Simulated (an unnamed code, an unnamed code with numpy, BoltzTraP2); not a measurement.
## CuI: |S| of electrons against n = N_ionised, fitted and tested on a withheld row

System: CuI, 2 Cu and 2 I in the cell, space group P4/nmm. Cell as run: a = 3.957, b = 3.957, c = 6.181 Å, angles 90.0, 90.0, 90.0°, 4 atoms. From the study “What limits the mobility in CuI”.

Method: DFT LDA, scalar-relativistic, plane waves, PAW (unnamed code). Settings shared by all rows: cutoff 420 eV. The relaxation-time mobilities include in-scattering, computed again from the inputs after a first pass without it. The continuum model cannot tell whether a carrier traps itself on a few atoms, as holes do in many halides and oxides. Two models stand side by side: the polaron model dresses the carrier and counts polar modes alone, while the relaxation-time model keeps the bare mass and adds acoustic and impurity scattering, so their mobilities need not agree. Hellwarth's formula also reads low where kT is well under the phonon energy, by about 3kT/2ħω. These are closed-form models on parabolic, isotropic bands, good for trends.

Parabolic valleys; elastic rates added, polar scattering with in-scattering (Rode's ladder).

The table, with one value held back:

```csv
n = N_ionised (cm⁻³),|S| of electrons (μV/K)
1.000e15,884
1.000e16,?
1.000e17,504
1.000e18,321
1.000e19,142
1.000e20,39
```

Choose a law, fit it, and give the withheld |S| of electrons (n = N_ionised = 1.000e16 cm⁻³).

**Law.** For a non-degenerate semiconductor the Seebeck coefficient moves by (k/e) ln 10 = 198 μV/K for each decade of carriers, a straight line in log10 n. Only rows with |S| over 200 μV/K (a picked bound, near the onset of degeneracy) and past any maximum of |S| are used. In symbols, S = c0 + c1 log10 n, with |S| of electrons in μV/K.

**Fit.** Least squares on 3 rows: the means are 16.6667 for log10 n and 569.667 for the value; the sums about the means are Sxx = 4.66667 and Sxy = -877.333. So c1 = Sxy/Sxx = -188 and c0 = 569.667 − c1 × 16.6667 = 3703.

```csv
n = N_ionised (cm⁻³),log10 n,computed,fit,computed − fit
1.000e15,15,884,883.0,1.0
1.000e17,17,504,507.0,-3.0
1.000e18,18,321,319.0,2.0
```

The slope is -188 μV/K a decade, 95 % of the non-degenerate 198.

**Prediction.** At n = N_ionised = 1.000e16 cm⁻³, log10 n = 16, so the law predicts 695.0 μV/K. The computed value is 690 μV/K, 5.0 below the prediction (0.7 % of it). The row lies between fitted rows, so this is an interpolation.

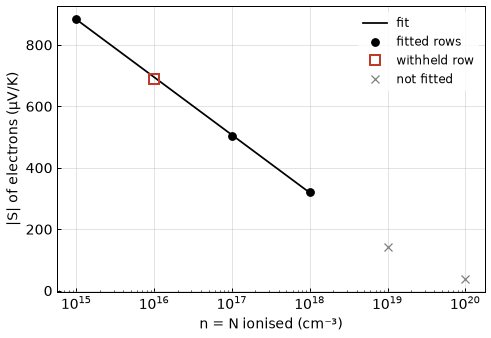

The rows, the fitted law and the withheld row.

Measured cost of this study's runs, whether or not they are used above (LDA, CuI, 4 atoms), all on 2 threads of Arm Neoverse V2, shared host:

| program | run | k-mesh | cutoff | dense mesh | runs | wall time |
| --- | --- | --- | --- | --- | --- | --- |
| unnamed code | SCF | 4×4×4 | 420 eV | – | 1 | 3.1 s |
| unnamed code | cell relaxation | 8×8×4 | 420 eV | – | 1 | 44 s |
| unnamed code | cell relaxation | 8×8×6 | 420 eV | – | 2 | 19 to 42 s each |
| unnamed code | SCF, dense-mesh levels and bands, from a saved state | 8×8×6 | 420 eV | 14×14×10 | 1 | 30 s |
| unnamed code | SCF and states at listed k-points, from a saved state | 8×8×6 | 420 eV | – | 3 | 8.6 to 27 s each |
| BoltzTraP2 | BoltzTraP2 interpolation and integration | – | – | 14×14×10 | 1 | 5.4 s |
| unnamed code | relaxation of atoms and states at listed k-points | 6×6×4 | 420 eV | – | 6 | 16 to 28 s each |
| unnamed code | DFPT phonons | 8×8×6 | 420 eV | – | 1 | 5.6 min |

[Launcher and loader lines and one remark on files are left out of these logs.]

[Logs are printed without paths, hosts, clocks, repeated set-up lines and the standing remarks that a program may print on its own settings, such as how far it seeks lower states.]

[Hosts, paths, dates, database ids (printed as entryN), source tags and the programs' standing remarks are cut or masked in the printed files.]
